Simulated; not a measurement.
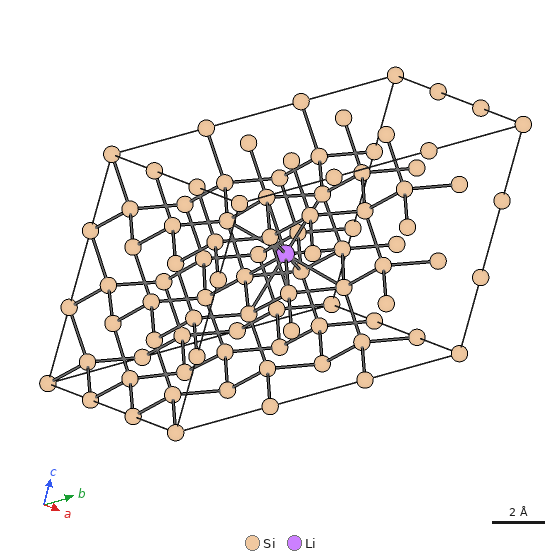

Drawn in the ball-and-stick manner and seen slightly off an axis. Thin lines show the supercell, with boundary atoms drawn in all their periodic places. The host is Si, in a cell of 54 sites, and the cell is neutral.

### Which defect is modelled here, and what are its neighbours?

An interstitial lithium atom. It is bonded to ten Si at about 2.4 to 2.8 Å.

Run with DFT PBE, scalar-relativistic, plane waves, PAW and these settings: a 420 eV plane-wave basis, a 2×2×2 sampling of the Brillouin zone, Gaussian smearing of 0.01 eV, collinear spins.

### Does the defective cell carry a moment?

No net moment in this solution; with an odd number of electrons that comes from partly filled bands.

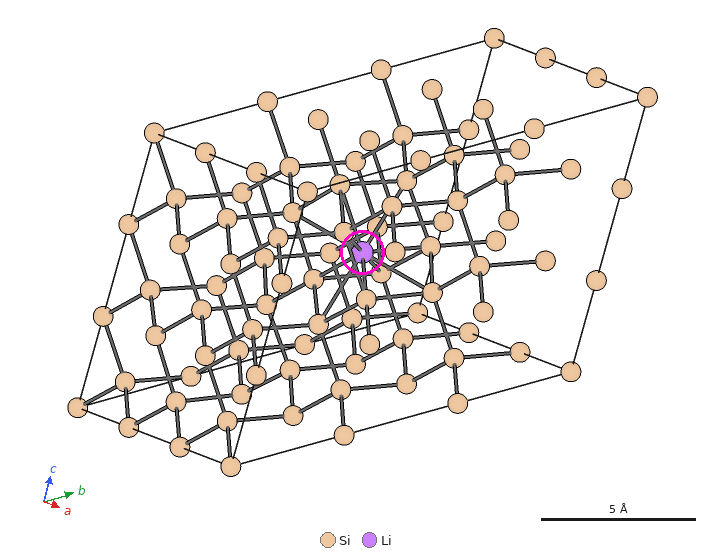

The same cell with a ring at the defect's site.

The atoms were relaxed in the host's cell with DFT PBE, scalar-relativistic, plane waves, PAW.

The PBE relaxation behind this (55 atoms in its input) took 1.8 min (wall time) on 8 threads of Intel Xeon 6975P-C (Granite Rapids), with a peak memory of 8.4 GiB. The machine was shared, so the time is rough. The program was a development build.
